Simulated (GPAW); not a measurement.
# The Se K absorption edge of MgSe with and without a core hole

MgSe, cubic, space group Fm3̄m (No. 225), a = 5.451 Å. The absorbing Se atom has six Mg at 2.73 Å as nearest neighbours. The Se K edge was computed with PBE in GPAW, from dipole transitions into the empty bands. Each line is drawn as a Gaussian of 2.33 eV full width that widens to 3.5 eV at 25 eV.

Both curves are for the same site and scaled to the same mean over the first 20 eV, so a change of the whole doesn't show. Each counts energy from its own lowest empty level.

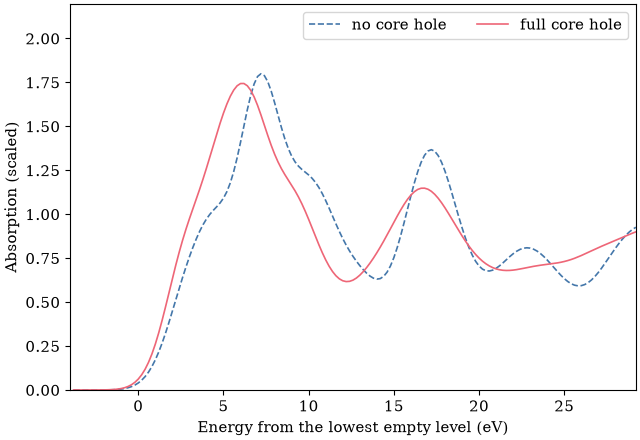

With the hole, the first 6 eV of the scaled curve hold 36 % more weight than without it. Point by point the curves differ by up to 28 % of the greatest height. One expects this: the hole pulls the empty states of its own atom down. A strong maximum moves from 7.2 to 6.1 eV. With holes 6.7 Å apart the shape may not be converged with the size of the cell.

Run times and hardware (GPAW, PBE, MgSe, cutoff 430 eV), all on 4 MPI ranks of Arm Neoverse V1, shared host:

| run | atoms | k-mesh | spectrum's k-mesh | empty bands | core hole | wall time |
| --- | --- | --- | --- | --- | --- | --- |
| SCF | 2 | 8×8×8 | – | – | – | 5.7 s |
| core-level spectrum | 2 | 8×8×8 | 6×6×6 | 27 | – | 12 s |
| core-level spectrum | 12 | 3×3×3 | 4×3×4 | 147 | FCH | 2.6 min |
